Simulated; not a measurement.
# Gap against volume in Na3P6N11 (P2_13) (80 atoms)

The cell holds 80 atoms: 12 Na, 24 P and 44 N. Cell: a = 10.192 Å, b = 10.223 Å, c = 10.228 Å, α = 90.0°, β = 90.1°, γ = 90.1°. It derives from Na3P6N11 (P2_13), repeated 1×1×1. The starting structure: Na3P6N11, space group P2_13, structure from the Crystallography Open Database, 1 x 1 x 1 conventional cells; every coordinate displaced by a Gaussian of 0.02 Å.

Calculated with an electronic-structure code: Kohn-Sham DFT, PBE, PAW (set soft_2), plane waves; cutoff 420 eV, Γ point, gaussian smearing of 0.025 eV. The relaxed cell was scaled evenly and the atoms were relaxed at each volume. The gap is that between the highest filled and the lowest empty Kohn-Sham level on the run's k-points.

| volume (Å³/atom) | gap (eV) |
| --- | --- |
| 11.989 | 4.233 |
| 12.522 | 4.077 |
| 12.922 | 4.007 |
| 13.321 | 3.887 |
| 13.721 | ? |
| 14.121 | 3.681 |

Task: Fit a straight line in ln V to the rows given and interpolate to the withheld row.

Worked fit:

A volume deformation potential makes the spacing linear in u = ln(V/V0), with V0 = 13.321 Å³ the relaxed volume; v is the spacing.

| u = ln(V/V0) | v (eV) |
| --- | --- |
| -0.105360 | 4.2327 |
| -0.0618754 | 4.0771 |
| -0.0304582 | 4.0069 |
| 0 | 3.8866 |
| 0.0582687 | 3.6806 |

With n = 5: mean u = -0.0278851, mean v = 3.97678, Σ(u − ū)² = 0.015364, Σ(u − ū)(v − v̄) = -0.051347. Slope b = -0.051347 / 0.015364 = -3.3419; intercept a = v̄ − b ū = 3.8836.

At the withheld volume u = 0.02956, and v = a + b u.

Prediction at 13.721: 3.785 eV. The run gave 3.772 eV, so the fit is high by 0.013 eV (0.34 % of the value).

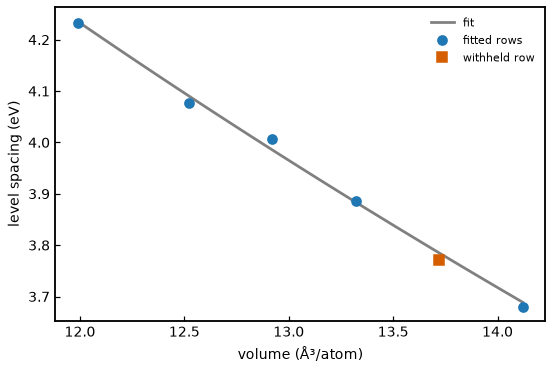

The fit, the rows that it rests on and the withheld row.

The slope, -3.34 eV, says that the spacing narrows on expansion. Among the rows given, the largest miss of the fit is at 12.922, by 0.022 eV (3.9 % of the range of the table).

Limits: The table spans 16 % in volume, wide for a linear law. Semilocal functionals tend to put gaps under measured ones. Only the Γ point is sampled. Atoms move by up to 1.3 Å in these relaxations, so the structure changes along the series. The mesh needn't hold the band edges.

Measured cost of this study's runs, whether or not they are used above (PBE, Na3P6N11, 80 atoms, k-mesh 1×1×1, cutoff 420 eV), all on 4 threads of AMD EPYC 9R14 (Zen 4), shared host:

| run | runs | wall time |
| --- | --- | --- |
| SCF and DOS | 1 | 9.9 s |
| relaxation of atoms | 5 | 31 s to 1.7 min each |

[Hosts, paths, dates, database ids (printed as entryN), source tags and the programs' standing remarks are cut or masked in the printed files.]
